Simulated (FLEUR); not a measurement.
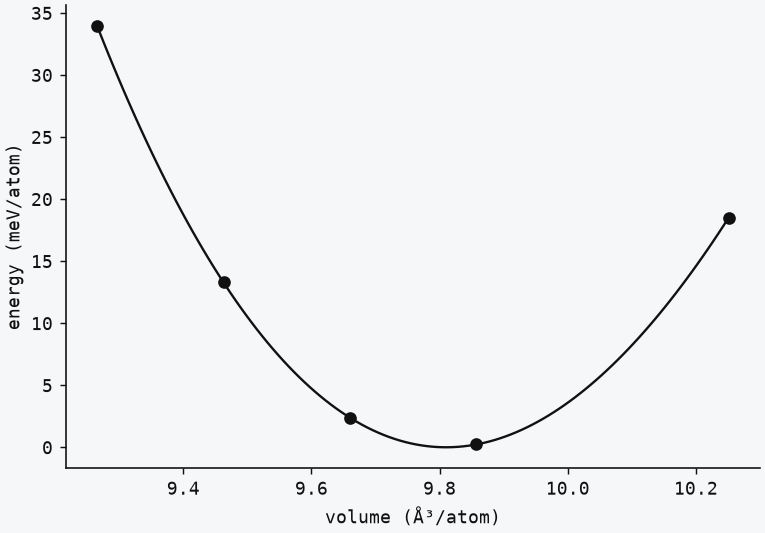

The plot gives the computed energy against volume.

Method: all-electron LAPW DFT, collinear spins; energies at scaled volumes of the given cell, shape and fractions fixed, counted from the fit's minimum, third-order Birch-Murnaghan fit (FLEUR MaX-R8.1 (later development tree)). Level: PBEsol, collinear spin.

Question: For which of these solids was it computed?
A. MnBr₂, P-3m1 (No. 164)
B. VClO, Pmmn (No. 59)
C. Fe, P6_3/mmc (No. 194)

Answer: C, Fe: energy from 0.23 meV/atom to 33.95 meV/atom, V0 9.81 Å³/atom, B0 324 GPa. The others give: VClO, energy from 0.15 meV/atom to 11.53 meV/atom, V0 16.04 Å³/atom, B0 119 GPa; MnBr₂, energy from 0.28 meV/atom to 28.19 meV/atom, V0 25.25 Å³/atom, B0 47.1 GPa.

For Fe, limits of the calculation: shape and atomic fractions are frozen while scaling, which makes layered, chain and framework solids too stiff.

For MnBr₂, limits of the calculation: shape and atomic fractions are frozen while scaling, which makes layered, chain and framework solids too stiff.

For VClO, limits of the calculation: shape and atomic fractions are frozen while scaling, which makes layered, chain and framework solids too stiff.
